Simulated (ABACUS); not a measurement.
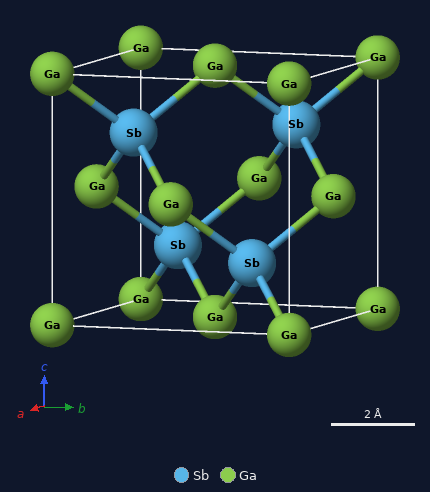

**Figure 1.** The input geometry (ball-and-stick view of the cell 4 times as large as that of the calculation, set on its symmetry axes, seen slightly off an axis). Near neighbours in the crystal (not all of them lie inside the picture): Sb has 4 Ga at 2.65 Å; Ga has 4 Sb at 2.65 Å.

## Run report: GaSb, band-structure run

GaSb (F-43m, 2 atoms in the cell), computed with Kohn-Sham DFT of a periodic cell, PBE, SG15 ONCV 1.2 PBE, no spin polarisation (ABACUS 3.10.1).

The structure derives from an entry of the Crystallography Open Database. It belongs to a series of runs on one base structure; here: bands on the converged density.

### Input file
```
INPUT_PARAMETERS
suffix              GaSb
calculation         nscf
basis_type          pw
pseudo_dir          ./
symmetry            -1
dft_functional      pbe
ecutwfc             81.0
pseudo_rcut         10
nspin               1
nbands              24
ks_solver           dav
smearing_method     fd
smearing_sigma      0.00367493
scf_thr             1e-08
scf_nmax            100
mixing_type         broyden
mixing_beta         0.7
init_chg            file
pw_diag_thr         1e-07
out_band            1
kpar                4
```

### File STRU
```
ATOMIC_SPECIES
Sb 121.7600 Sb_ONCV_PBE-1.2.upf
Ga 69.7230 Ga_ONCV_PBE-1.2.upf

LATTICE_CONSTANT
8.1751050464

LATTICE_VECTORS
0.0000000000 0.7071067812 0.7071067812
0.7071067812 0.0000000000 0.7071067812
0.7071067812 0.7071067812 0.0000000000

ATOMIC_POSITIONS
Cartesian

Sb
0.0
1
1.0606601718 1.0606601718 1.0606601718 1 1 1

Ga
0.0
1
0.0000000000 0.0000000000 0.0000000000 1 1 1
```

### File KPT
```
K_POINTS
12
Line
0.00000000 0.00000000 0.00000000 10 // G
0.50000000 0.00000000 0.50000000 10 // X
0.50000000 0.25000000 0.75000000 10 // W
0.37500000 0.37500000 0.75000000 10 // K
0.00000000 0.00000000 0.00000000 10 // G
0.50000000 0.50000000 0.50000000 10 // L
0.62500000 0.25000000 0.62500000 10 // U
0.50000000 0.25000000 0.75000000 10 // W
0.50000000 0.50000000 0.50000000 10 // L
0.37500000 0.37500000 0.75000000 1 // K
0.62500000 0.25000000 0.62500000 10 // U
0.50000000 0.00000000 0.50000000 1 // X
```

Command:
```bash
OMP_NUM_THREADS=1 mpirun -np 4 abacus > log
```

### Log
```
ABACUS v3.10.1

               Atomic-orbital Based Ab-initio Computation at UStc

 ------------------------------------------------------------------------------------

 READING GENERAL INFORMATION
                           global_out_dir = OUT.GaSb/
                           global_in_card = INPUT
                               pseudo_dir = ./
                              orbital_dir =
                                    DSIZE = 4
                                    GSIZE = 1

 READING UNITCELL INFORMATION
                                    ntype = 2
                  lattice constant (Bohr) = 8.17511
              lattice constant (Angstrom) = 4.32608

 READING ATOM TYPE 1
                               atom label = Sb
                      L=0, number of zeta = 1
                      L=1, number of zeta = 1
                      L=2, number of zeta = 1
             number of atom for this type = 1

 READING ATOM TYPE 2
                               atom label = Ga
                      L=0, number of zeta = 1
                      L=1, number of zeta = 1
                      L=2, number of zeta = 1
             number of atom for this type = 1

                        TOTAL ATOM NUMBER = 2
CARTESIAN COORDINATES ( UNIT =       8.175105046400 Bohr ).
    atom                   x                   y                   z     mag                  vx                  vy                  vz
tauc_Sb1            1.0606601718        1.0606601718        1.0606601718  0.0000        0.0000000000        0.0000000000        0.0000000000
tauc_Ga1            0.0000000000        0.0000000000        0.0000000000  0.0000        0.0000000000        0.0000000000        0.0000000000

                          Volume (Bohr^3) = 386.336
                             Volume (A^3) = 57.249

 Lattice vectors: (Cartesian coordinate: in unit of a_0)
                   +0           +0.707107           +0.707107
            +0.707107                  +0           +0.707107
            +0.707107           +0.707107                  +0
 Reciprocal vectors: (Cartesian coordinate: in unit of 2 pi/a_0)
            -0.707107           +0.707107           +0.707107
            +0.707107           -0.707107           +0.707107
            +0.707107           +0.707107           -0.707107
 The esolver type has been set to : ksdft_pw

                PAO radial cut off (Bohr) = 10

 Read in pseudopotential file is Sb_ONCV_PBE-1.2.upf
                     pseudopotential type = NC
          exchange-correlation functional = PBE
                 nonlocal core correction = 0
                        valence electrons = 15
                                     lmax = 2
                           number of zeta = 0
                     number of projectors = 6
                           L of projector = 0
                           L of projector = 0
                           L of projector = 1
                           L of projector = 1
                           L of projector = 2
                           L of projector = 2
                PAO radial cut off (Bohr) = 10

 Read in pseudopotential file is Ga_ONCV_PBE-1.2.upf
                     pseudopotential type = NC
          exchange-correlation functional = PBE
                 nonlocal core correction = 0
                        valence electrons = 13
                                     lmax = 2
                           number of zeta = 0
                     number of projectors = 6
                           L of projector = 0
                           L of projector = 0
                           L of projector = 1
                           L of projector = 1
                           L of projector = 2
                           L of projector = 2
     initial pseudo atomic orbital number = 0

 SETUP THE ELECTRONS NUMBER
            electron number of element Sb = 15
      total electron number of element Sb = 15
            electron number of element Ga = 13
      total electron number of element Ga = 13
            AUTOSET number of electrons:  = 28
                           occupied bands = 14
                                   NBANDS = 24
                                   NLOCAL = 18

%%%%%%%%%%%%%%%%%%%%%%%%%%%%%%%%%%%%%%%%%%%%%%%%%%%%%%%%%%%%%%%%%%%%%%%%%%%%%%%%%%%%%%%%%%%%%%%%%%%%%%%%%%
 Warning: the number of valence electrons in pseudopotential > 5 for Sb: [Kr] 4d10 5s2 5p3
 Warning: the number of valence electrons in pseudopotential > 3 for Ga: [Ar] 3d10 4s2 4p1
 Pseudopotentials with additional electrons can yield (more) accurate outcomes, but may be less efficient.
 If you're confident that your chosen pseudopotential is appropriate, you can safely ignore this warning.
%%%%%%%%%%%%%%%%%%%%%%%%%%%%%%%%%%%%%%%%%%%%%%%%%%%%%%%%%%%%%%%%%%%%%%%%%%%%%%%%%%%%%%%%%%%%%%%%%%%%%%%%%%

 SETUP THE PLANE WAVE BASIS
 energy cutoff for charge/potential (unit:Ry) = 324
            fft grid for charge/potential = [ 48, 48, 48 ]
                        fft grid division = [ 1, 1, 1 ]
        big fft grid for charge/potential = [ 48, 48, 48 ]
                                     nbxx = 110592
                                     nrxx = 110592

 SETUP PLANE WAVES FOR CHARGE/POTENTIAL
                    number of plane waves = 38157
                         number of sticks = 1495

 PARALLEL PW FOR CHARGE/POTENTIAL
     PROC   COLUMNS(POT)             PW
        1           1495          38157
 --------------- sum -------------------
        1           1495          38157
                            number of |g| = 368
                                  max |g| = 548
                                  min |g| = 0

----------- Double Check Mixing Parameters Begin ------------
mixing_type: broyden
mixing_beta: 0.7
mixing_gg0: 1
mixing_gg0_min: 0.1
mixing_ndim: 8
----------- Double Check Mixing Parameters End ------------

 SETUP K-POINTS
                                    nspin = 1
                                   nkstot = 102
K-POINTS DIRECT COORDINATES
 KPOINTS    DIRECT_X    DIRECT_Y    DIRECT_Z  WEIGHT
       1  0.00000000  0.00000000  0.00000000  1.0000
       2  0.05000000  0.00000000  0.05000000  1.0000
       3  0.10000000  0.00000000  0.10000000  1.0000
       4  0.15000000  0.00000000  0.15000000  1.0000
       5  0.20000000  0.00000000  0.20000000  1.0000
       6  0.25000000  0.00000000  0.25000000  1.0000
       7  0.30000000  0.00000000  0.30000000  1.0000
       8  0.35000000  0.00000000  0.35000000  1.0000
       9  0.40000000  0.00000000  0.40000000  1.0000
      10  0.45000000  0.00000000  0.45000000  1.0000
      11  0.50000000  0.00000000  0.50000000  1.0000
      12  0.50000000  0.02500000  0.52500000  1.0000
      13  0.50000000  0.05000000  0.55000000  1.0000
      14  0.50000000  0.07500000  0.57500000  1.0000
      15  0.50000000  0.10000000  0.60000000  1.0000
      16  0.50000000  0.12500000  0.62500000  1.0000
      17  0.50000000  0.15000000  0.65000000  1.0000
      18  0.50000000  0.17500000  0.67500000  1.0000
      19  0.50000000  0.20000000  0.70000000  1.0000
      20  0.50000000  0.22500000  0.72500000  1.0000
      21  0.50000000  0.25000000  0.75000000  1.0000
      22  0.48750000  0.26250000  0.75000000  1.0000
      23  0.47500000  0.27500000  0.75000000  1.0000
      24  0.46250000  0.28750000  0.75000000  1.0000
      25  0.45000000  0.30000000  0.75000000  1.0000
      26  0.43750000  0.31250000  0.75000000  1.0000
      27  0.42500000  0.32500000  0.75000000  1.0000
      28  0.41250000  0.33750000  0.75000000  1.0000
      29  0.40000000  0.35000000  0.75000000  1.0000
      30  0.38750000  0.36250000  0.75000000  1.0000
[... 72 further k points ...]

           k-point number in this process = 26
       minimum distributed K point number = 25

[... K-POINTS CARTESIAN COORDINATES: 26 rows ...]

[... K-POINTS DIRECT COORDINATES: 26 rows ...]

 SETUP PLANE WAVES FOR WAVE FUNCTIONS
     energy cutoff for wavefunc (unit:Ry) = 81
              fft grid for wave functions = [ 48, 48, 48 ]
                    number of plane waves = 5817
                         number of sticks = 433

 PARALLEL PW FOR WAVE FUNCTIONS
     PROC   COLUMNS(POT)             PW
        1            433           5817
 --------------- sum -------------------
        1            433           5817

 SETUP NONLOCAL PSEUDOPOTENTIALS IN PLANE WAVE BASIS
 Sb non-local projectors:
 projector 1 L=0
 projector 2 L=0
 projector 3 L=1
 projector 4 L=1
 projector 5 L=2
 projector 6 L=2
 Ga non-local projectors:
 projector 1 L=0
 projector 2 L=0
 projector 3 L=1
 projector 4 L=1
 projector 5 L=2
 projector 6 L=2
      TOTAL NUMBER OF NONLOCAL PROJECTORS = 36

 Init Non-Local PseudoPotential table :
 Init Non-Local-Pseudopotential done.

                                     npwx = 4800

 -------------------------------------------
 NONSELF-CONSISTENT
 -------------------------------------------
                                 init_chg = file
 try to read charge from file
 Read in the charge density: OUT.GaSb//GaSb-CHARGE-DENSITY.restart

 PW ALGORITHM --------------- ION=   1  ELEC=   1--------------------------------

 k(1/102) Iter steps (avg)=11 threshold=1e-07

 k(2/102) Iter steps (avg)=13 threshold=1e-07
 k(3/102) Iter steps (avg)=14 threshold=1e-07

 k(4/102) Iter steps (avg)=11 threshold=1e-07
 k(5/102) Iter steps (avg)=11 threshold=1e-07
 k(6/102) Iter steps (avg)=12 threshold=1e-07
 k(7/102) Iter steps (avg)=15 threshold=1e-07
 k(8/102) Iter steps (avg)=22 threshold=1e-07

 k(9/102) Iter steps (avg)=22 threshold=1e-07
 k(10/102) Iter steps (avg)=15 threshold=1e-07

 k(11/102) Iter steps (avg)=13 threshold=1e-07
 k(12/102) Iter steps (avg)=13 threshold=1e-07
 k(13/102) Iter steps (avg)=14 threshold=1e-07
 k(14/102) Iter steps (avg)=15 threshold=1e-07
 k(15/102) Iter steps (avg)=17 threshold=1e-07
 k(16/102) Iter steps (avg)=20 threshold=1e-07
 k(17/102) Iter steps (avg)=25 threshold=1e-07
 k(18/102) Iter steps (avg)=25 threshold=1e-07
 k(19/102) Iter steps (avg)=24 threshold=1e-07
 k(20/102) Iter steps (avg)=24 threshold=1e-07
 k(21/102) Iter steps (avg)=23 threshold=1e-07
 k(22/102) Iter steps (avg)=21 threshold=1e-07
 k(23/102) Iter steps (avg)=19 threshold=1e-07
 k(24/102) Iter steps (avg)=18 threshold=1e-07
 k(25/102) Iter steps (avg)=17 threshold=1e-07
 k(26/102) Iter steps (avg)=16 threshold=1e-07
[... levels at 26 k points of this process ...]

 Density error is 0.00000000000
                          Error Threshold = 1.00000000000e-07
----------------------------------------------------------
     Energy           Rydberg                 eV
----------------------------------------------------------
 E_KohnSham     -272.3989423089      -3706.1777445741
 E_KS(sigma->0) -272.3987524101      -3706.1751608688
 E_Harris       -272.3989423089      -3706.1777445741
 E_band         -15.8635516782       -215.8346933411
 E_one_elec     -138.5018260247      -1884.4140173403
 E_Hartree      83.3866185140        1134.5331487422
 E_xc           -33.9836792388       -462.3716766518
 E_Ewald        -183.2996757618      -2493.9200319136
 E_entropy(-TS) -0.0003797975        -0.0051674106
 E_descf        0.0000000000         0.0000000000
 E_exx          0.0000000000         0.0000000000
 E_Fermi        0.6931144329         9.4303056528
----------------------------------------------------------

 charge density convergence is achieved
 final etot is -3706.1777446 eV
 EFERMI = 9.4303056528 eV

 STATE ENERGY(eV) AND OCCUPATIONS    NSPIN == 1
 1/26 kpoint (Cartesian) = 0.0000 0.0000 0.0000 (4693 pws)
       1       -19.4815      0.0196078
       2       -19.4815      0.0196078
       3       -19.4815      0.0196078
       4       -19.4544      0.0196078
       5       -19.4544      0.0196078
       6       -5.65492      0.0196078
       7       -5.65492      0.0196078
       8       -5.65492      0.0196078
       9       -5.60431      0.0196078
      10       -5.60431      0.0196078
      11       -2.12650      0.0196078
      12        9.34979      0.0163422
      13        9.34979      0.0163422
      14        9.34979      0.0163422
      15        9.39675      0.0129756
      16        12.1467    4.99316e-26
      17        12.1467    4.99316e-26
      18        12.1467    4.99316e-26
      19        15.2134    1.15038e-52
      20        18.1031    9.15947e-78
      21        18.1031    9.15945e-78
      22        18.9548    3.65932e-85
      23        18.9548    3.65932e-85
      24        18.9548    3.65932e-85

 2/26 kpoint (Cartesian) = 0.0000 0.070711 0.0000 (4753 pws)
       1       -19.4816      0.0196078
       2       -19.4814      0.0196078
       3       -19.4814      0.0196078
       4       -19.4544      0.0196078
       5       -19.4543      0.0196078
       6       -5.65630      0.0196078
       7       -5.65441      0.0196078
       8       -5.65441      0.0196078
       9       -5.60465      0.0196078
      10       -5.60431      0.0196078
      11       -2.09205      0.0196078
      12        8.53848      0.0196078
      13        9.20983      0.0193723
      14        9.20983      0.0193722
      15        10.1805    5.97516e-09
      16        12.0423    4.02731e-25
      17        12.3317    1.23481e-27
      18        12.3317    1.23481e-27
      19        15.4163    1.98884e-54
      20        17.4606    3.48235e-72
      21        18.1372    4.62431e-78
      22        19.0270    8.64070e-86
      23        19.0270    8.64069e-86
      24        19.4730        0.00000

 3/26 kpoint (Cartesian) = 0.0000 0.14142 0.0000 (4753 pws)
       1       -19.4818      0.0196078
       2       -19.4810      0.0196078
       3       -19.4810      0.0196078
       4       -19.4546      0.0196078
       5       -19.4541      0.0196078
       6       -5.66003      0.0196078
       7       -5.65262      0.0196078
       8       -5.65262      0.0196078
       9       -5.60531      0.0196078
      10       -5.60411      0.0196078
      11       -1.98920      0.0196078
      12        7.70422      0.0196078
      13        8.87372      0.0196076
      14        8.87372      0.0196076
      15        10.8656    6.68797e-15
      16        11.8493    1.91160e-23
      17        12.8019    1.01587e-31
      18        12.8019    1.01587e-31
      19        15.9461    4.97933e-59
      20        16.5922    1.21728e-64
      21        18.2398    5.94294e-79
      22        19.2441    1.12449e-87
      23        19.2441    1.12448e-87
      24        20.0361        0.00000

 4/26 kpoint (Cartesian) = 0.0000 0.21213 0.0000 (4781 pws)
       1       -19.4822      0.0196078
       2       -19.4803      0.0196078
       3       -19.4803      0.0196078
       4       -19.4547      0.0196078
       5       -19.4538      0.0196078
       6       -5.66569      0.0196078
       7       -5.64985      0.0196078
       8       -5.64985      0.0196078
       9       -5.60648      0.0196078
      10       -5.60382      0.0196078
      11       -1.81945      0.0196078
      12        6.88123      0.0196078
      13        8.46678      0.0196078
      14        8.46678      0.0196078
      15        11.0799    9.21117e-17
      16        11.9435    2.90420e-24
      17        13.4296    3.58998e-37
      18        13.4296    3.58998e-37
      19        15.8974    1.31680e-58
      20        16.7025    1.34006e-65
      21        18.4110    1.93750e-80
      22        19.6075        0.00000
      23        19.6075        0.00000
      24        20.4953        0.00000

 5/26 kpoint (Cartesian) = 0.0000 0.28284 0.0000 (4761 pws)
       1       -19.4826      0.0196078
       2       -19.4795      0.0196078
       3       -19.4795      0.0196078
       4       -19.4550      0.0196078
       5       -19.4533      0.0196078
       6       -5.67245      0.0196078
       7       -5.64622      0.0196078
       8       -5.64622      0.0196078
       9       -5.60803      0.0196078
      10       -5.60338      0.0196078
      11       -1.58557      0.0196078
      12        6.07601      0.0196078
      13        8.06085      0.0196078
      14        8.06085      0.0196078
      15        10.8708    6.03532e-15
      16        12.1781    2.66471e-26
      17        14.1392    2.46143e-43
      18        14.1392    2.46143e-43
      19        15.6241    3.11674e-56
      20        17.5727    3.70016e-73
      21        18.6510    1.59342e-82
      22        20.1185        0.00000
      23        20.1185        0.00000
      24        20.9745        0.00000

 6/26 kpoint (Cartesian) = 0.0000 0.35355 0.0000 (4729 pws)
       1       -19.4830      0.0196078
       2       -19.4786      0.0196078
       3       -19.4786      0.0196078
       4       -19.4552      0.0196078
       5       -19.4528      0.0196078
       6       -5.67956      0.0196078
       7       -5.64215      0.0196078
       8       -5.64215      0.0196078
       9       -5.60990      0.0196078
      10       -5.60288      0.0196078
      11       -1.29200      0.0196078
      12        5.29460      0.0196078
      13        7.69034      0.0196078
      14        7.69034      0.0196078
      15        10.6243    8.34530e-13
      16        12.0859    1.68475e-25
      17        14.8924    7.06167e-50
      18        14.8924    7.06166e-50
      19        15.8787    1.91749e-58
      20        18.5192    2.22323e-81
      21        18.9603    3.28181e-85
      22        20.7768        0.00000
      23        20.7768        0.00000
      24        21.5391        0.00000

[... levels at 20 further k points ...]

 --------------------------------------------
 !FINAL_ETOT_IS -3706.177744574110 eV
 --------------------------------------------

 Output bands in file: OUT.GaSb/BANDS_1.dat
```

### Key numbers

| quantity | value |
| --- | --- |
| outcome | converged |
| space group (tolerance 0.01 Å) | F-43m (216) |
| electrons treated | 28 |
| Fermi energy of the self-consistent step | 9.418 eV |
| hardware | 4 threads of Intel Xeon (Granite Rapids), 16 GiB of memory available, shared host |
| wall time | 15 s (CPU time 61 s) |
| peak memory | 0.56 GiB |
